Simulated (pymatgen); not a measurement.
# LiCo₆P₄ seen with X-rays and with neutrons

LiCo₆P₄ in the hexagonal space group P6̄m2, a = 6.480 Å and c = 3.312 Å (computed by DFT). Both patterns were computed from this one structure by kinematic theory, for Mo Kα radiation (0.7107 Å) and neutrons of 1.622 Å (nuclear scattering alone). The axis Q = 4π sin θ/λ doesn’t depend on the wavelength, so lines of the same planes stand at the same place.

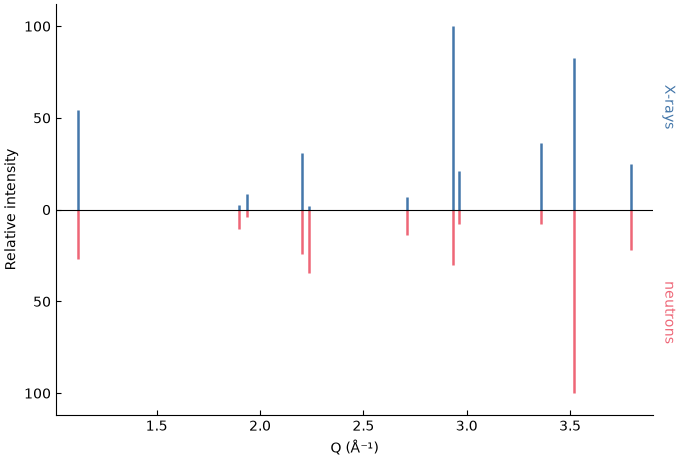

In the range that both cover, (201) (d = 2.141 Å) is the strongest line with X-rays and (211) (d = 1.786 Å) with neutrons. (200) goes from 2 % with X-rays to 34 % with neutrons. (201) goes from 100 % with X-rays to 30 % with neutrons. X-rays scatter from electrons, so Co with 27 of them outweighs Li with 3, and the atoms' scattering falls off towards high Q. Neutrons scatter from nuclei, without such a fall-off, and with scattering lengths that have nothing to do with the number of electrons: 2.5 fm for Co, 5.1 fm for P and −1.9 fm for Li. The negative sign of Li means a phase opposite to that of the other nuclei. Both patterns are scaled to their strongest line in the range shown; lines under about 0.5 % are missing. The structure is taken as given: this run doesn't tell whether it is the form that the compound takes at room conditions.

Wall times of the underlying runs (pymatgen, LiCo6P4), all on 1 thread of Intel Xeon 6975P-C (Granite Rapids), shared host:

| run | wall time |
| --- | --- |
| X-ray powder pattern | 1.3 s |
| neutron powder pattern | 1.3 s |
